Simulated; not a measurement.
# K: vibrational heat capacity

K, cubic, space group Fm3̄m (No. 225), with a = 6.575 Å. The phonons behind the curve were computed with PBEsol by linear response on a 4 × 4 × 4 mesh of wavevectors (a plane-wave cutoff of 420 eV and 12 × 12 × 12 k-points), at the computed lattice constants.

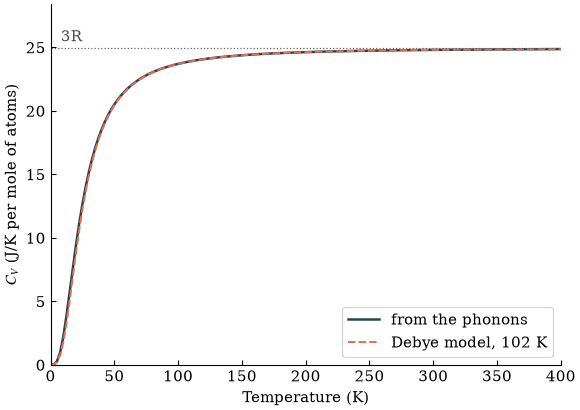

At 300 K the heat capacity is 24.8 J/K per mole of atoms, 99 % of the classical 3R = 24.9. It passes half of the classical value at 25 K. The highest phonon frequency is 81 cm⁻¹, which corresponds to 117 K: far below that temperature the stiffest modes are hardly excited. The dashed line is a Debye model with 102 K, taken from the second moment of the spectrum. It departs most near 15 K, where it is 0.7 J/K lower than the sum over the computed modes. The calculation is harmonic and at constant volume, so a measured heat capacity at constant pressure lies somewhat higher at high temperature.

This is not the usual form of K, which has the space group Im3̄m.

Cost of the run (DFPT phonons, PBEsol, K, 1 atom, k-mesh 12×12×12, cutoff 420 eV, q-mesh 4×4×4): 80 s of wall time on 2 threads of Intel Xeon Platinum 8488C (Sapphire Rapids), shared host.
